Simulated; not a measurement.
# TiSiH3+ (quintet): relaxing a cheap start

Aim: relax a generated start of TiSiH3+ (quintet) and see which bonds hold.

Method: UKS PBE0/def2-TZVP; program: unnamed code, Gaussian basis.

### 1 Where the work starts

5 atoms, charge 1, spin multiplicity 5.

Atoms are counted from 1 here; the program's logs count them from 0.

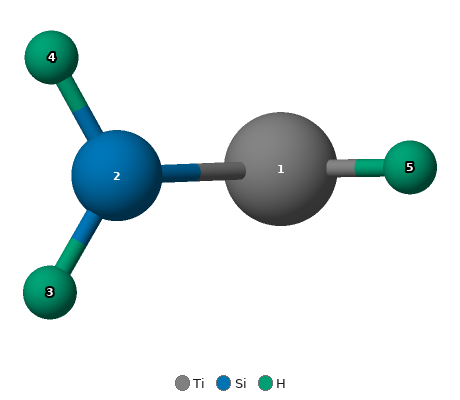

As it starts; titanium grey, silicon blue, hydrogen teal; atoms are numbered from 1 in the order of the file.

Geometry (Å):

```xyz
5
charge 1, multiplicity 5
Ti   -0.7607    0.3109   -0.5119
Si    1.2037   -0.5074    0.8334
H     1.4058   -2.0011    0.8358
H     1.3872    0.3012    2.0955
H    -0.2048    1.0764   -1.8436
```

The start was built by rule and, where that kept it together, relaxed with GFN2-xTB. Sticks and bond lists go by distance. 

### 2 The run

in.yaml

```yaml
crystal:
  periodic: [false, false, false]
  atoms:
    - {symbol: Ti, position_ang: [-0.760734, 0.310864, -0.511920]}
    - {symbol: Si, position_ang: [1.203657, -0.507441, 0.833448]}
    - {symbol: H, position_ang: [1.405804, -2.001050, 0.835766]}
    - {symbol: H, position_ang: [1.387214, 0.301175, 2.095492]}
    - {symbol: H, position_ang: [-0.204812, 1.076436, -1.843617]}
basis:
  gaussian: {orbitals: def2-TZVP}
total_charge: 1
magnetization: {spin_polarized: true, initial_magnetization: 4}
hamiltonian: {xc: pbe0}
relax: {f_tol: 0.004, max_steps: 80}
```

Launch:

```
> dft run in.yaml --threads 1 --pin off --events-out ev --progress --plain --max-ram 2176MiB
```

Log (excerpt; [...] marks lines left out):

```text
Functional definition: PBE0
  name "PBE0"
  cite "Adamo & Barone, J. Chem. Phys. 110, 6158 (1999) doi:10.1063/1.478522"
  cite "Perdew, Burke & Ernzerhof, Phys. Rev. Lett. 77, 3865 (1996) doi:10.1103/PhysRevLett.77.3865"
  parent pbe
[...]
866 factors; their error is unknown
[...]
mean field -31020.60724781 eV, -1139.9862898343 hartree, gradient 3.6e-8 eV, S^2 6.014333; 6 other end points of the search recorded, 0 dependent functions left out
[...]
reference -31020.60728509 eV, -1139.9862912043 hartree; 21, 17 occupied and 79, 83 virtual orbitals, 866 factors
relax step   1: F+E_penalty+E_count = -31020.60724781 eV  Δ(F+E_penalty+E_count) = +0.000e0 eV  max|allowed force component| = 1.490e0 eV/Å  Δτ_max = 0.0000 Å  (274 SCF iters, accepted)
[...]
relax step   5: F+E_penalty+E_count = -31021.34841429 eV  Δ(F+E_penalty+E_count) = -1.800e-1 eV  max|allowed force component| = 4.413e-1 eV/Å  Δτ_max = 0.1965 Å  (84 SCF iters, accepted)
[...]
relax step   9: F+E_penalty+E_count = -31022.44375080 eV  Δ(F+E_penalty+E_count) = -2.475e-1 eV  max|allowed force component| = 4.753e-1 eV/Å  Δτ_max = 0.1924 Å  (168 SCF iters, accepted)
[...]
relax step  13: F+E_penalty+E_count = -31022.69947899 eV  Δ(F+E_penalty+E_count) = -8.013e-2 eV  max|allowed force component| = 2.719e-1 eV/Å  Δτ_max = 0.1995 Å  (92 SCF iters, accepted)
[...]
relax step  16: F+E_penalty+E_count = -31022.71793008 eV  Δ(F+E_penalty+E_count) = -7.359e-5 eV  max|allowed force component| = 4.534e-3 eV/Å  Δτ_max = 0.0025 Å  (139 SCF iters, accepted)
[...]
relax step  17: F+E_penalty+E_count = -31022.71793363 eV  Δ(F+E_penalty+E_count) = -3.556e-6 eV  max|allowed force component| = 2.895e-4 eV/Å  Δτ_max = 0.0013 Å  (111 SCF iters, accepted)
866 factors; their error is unknown
[...]
mean field -31022.71793363 eV, -1140.0638561076 hartree, gradient 6.5e-7 eV, S^2 6.006236; 7 other end points of the search recorded, 0 dependent functions left out
[...]
reference -31022.71797414 eV, -1140.0638575960 hartree; 21, 17 occupied and 79, 83 virtual orbitals, 866 factors
Total energy: -31022.71797414 eV, -1140.0638575960 hartree
Atom 0 at    -1.044684     0.625455     0.097784 Å, force    -0.000195    -0.000185     0.000001 eV/Å
Atom 1 at     1.390257    -0.285031     0.355161 Å, force    -0.000061     0.000280    -0.000004 eV/Å
Atom 2 at     1.448509    -1.765806     0.442230 Å, force    -0.000176    -0.000225     0.000000 eV/Å
Atom 3 at     0.517650     0.368533     1.444270 Å, force     0.000242     0.000044    -0.000287 eV/Å
Atom 4 at     0.719397     0.236834    -0.930276 Å, force     0.000190     0.000086     0.000290 eV/Å
Dipole moment:    -0.496569     0.172423    -0.051754 e Å
```

It took 3 min on 1 thread of Intel Xeon 6975P-C, shared host; peak memory 0.33 GiB.

Along the way:

```tsv
step	energy from step 1 (eV)	largest force component (eV/Å)
1	0.0000	1.4903
2	-0.2505	0.5180
3	-0.3934	0.6723
4	-0.5611	0.6359
5	-0.7412	0.4413
6	-0.9578	0.6605
7	-1.2561	0.8371
8	-1.5890	0.8821
9	-1.8365	0.4753
10	-1.9000	0.8654
11	-1.9505	0.1440
12	-2.0121	0.2756
13	-2.0922	0.2719
14	-2.1084	0.1258
15	-2.1106	0.0356
16	-2.1107	0.0045
17	-2.1107	0.0003
```

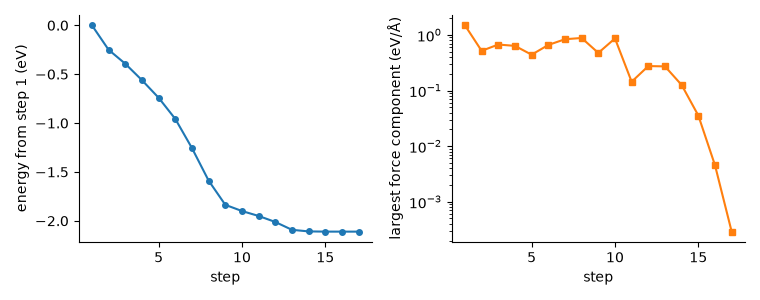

Energy and force, step by step.

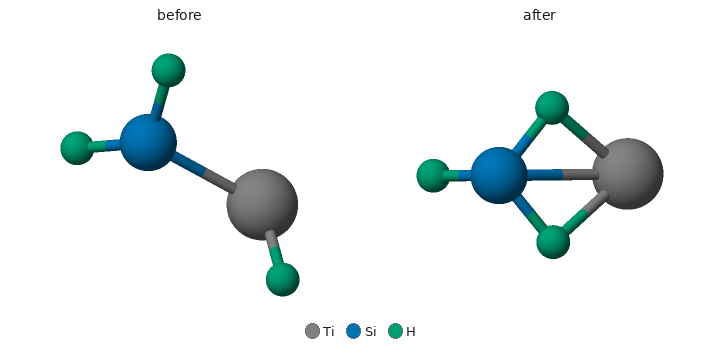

The geometry before (left) and after (right).

Distances of close pairs at the start and the end, largest changes first:

```tsv
bond	before (Å)	after (Å)	change (Å)
Si2–H5	3.415	1.541	-1.874
Ti1–H4	3.378	2.078	-1.300
Ti1–H5	1.634	2.078	+0.445
Ti1–Si2	2.518	2.612	+0.095
Si2–H4	1.510	1.541	+0.031
Si2–H3	1.507	1.484	-0.023
```

Mulliken charges at the end point, from the report:

```tsv
atom	value (e)
Ti1	0.67
Si2	0.12
H3	0.09
H4	0.06
H5	0.06
```

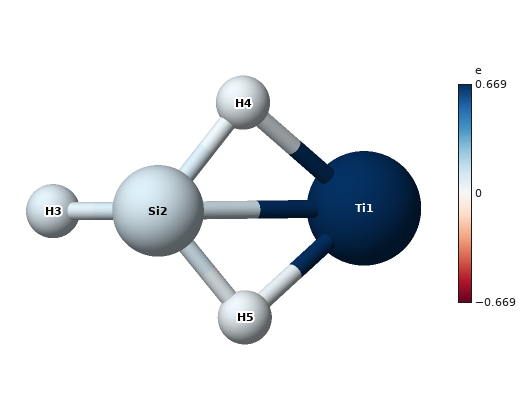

Mulliken charges at the end point, from the report, as colours on the atoms.

At the end: Bond lengths: Ti1–Si2 2.612 Å, Ti1–H4 2.078 Å, Ti1–H5 2.078 Å, Si2–H3 1.484 Å, Si2–H4 1.541 Å, Si2–H5 1.541 Å. Angles: Si2–Ti1–H4 36.1°, Si2–Ti1–H5 36.1°, H4–Ti1–H5 70.1°, Ti1–Si2–H3 113.0°, Ti1–Si2–H4 52.7°, Ti1–Si2–H5 52.7°, H3–Si2–H4 113.8°, H3–Si2–H5 113.8°, H4–Si2–H5 101.5°, Ti1–H4–Si2 91.2°, Ti1–H5–Si2 91.2°.

### 3 Results

| quantity | value |
| --- | --- |
| steps | 17 |
| energy gained | 2.111 eV |
| shift from the start (rms) | 0.959 Å |
| total energy | -31022.7180 eV |
| ⟨S²⟩ | 6.006 |

What this shows: By distance, Ti1–H4, Si2–H5 formed. Si2–H5 went from 3.415 to 1.541 Å. No vibrations were run, so this is a stationary point, not a proven minimum, and this spin need not be the ground state's.
